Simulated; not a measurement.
# Band structures of BP, AlP and GaP

BP, AlP and GaP in one structure type (F4̄3m), each computed with PBEsol. They differ in one element alone, B, Al and Ga, which stand in one column of the periodic table. Each panel has its zero at its own valence-band top.

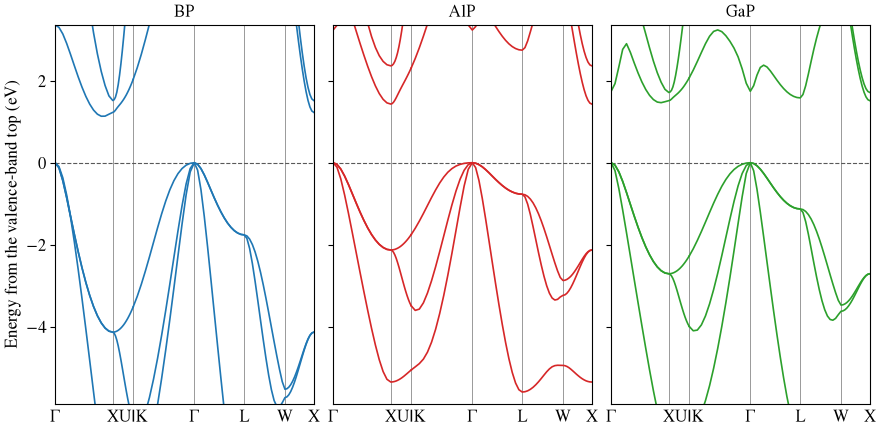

| compound | a (Å) | gap on the path (eV) | kind | valence top | conduction bottom |
| --- | --- | --- | --- | --- | --- |
| BP | 4.54 | 1.14 | indirect | Γ | between X and Γ (about 20 % of the way from X) |
| AlP | 5.45 | 1.43 | indirect | Γ | X |
| GaP | 5.45 | 1.47 | indirect | Γ | between X and Γ (about 13 % of the way from X) |

From BP to GaP the gap rises at each step, from 1.14 to 1.47 eV. All three gaps are indirect on this path.

Measured cost of the runs behind these results (SCF, bands and DOS, PBEsol, 2 atoms, k-mesh 10×10×10, cutoff 420 eV), on shared hosts:

| formula | dense mesh | hardware | wall time |
| --- | --- | --- | --- |
| BP | 18×18×18 | 2 threads of Arm Neoverse V1 | 4 s |
| AlP | 16×16×16 | 4 threads of Intel Xeon Platinum 8581C at 2.10GHz (Emerald Rapids) | 1.3 s |
| GaP | 16×16×16 | 2 threads of Arm Neoverse V2 | 7.5 s |
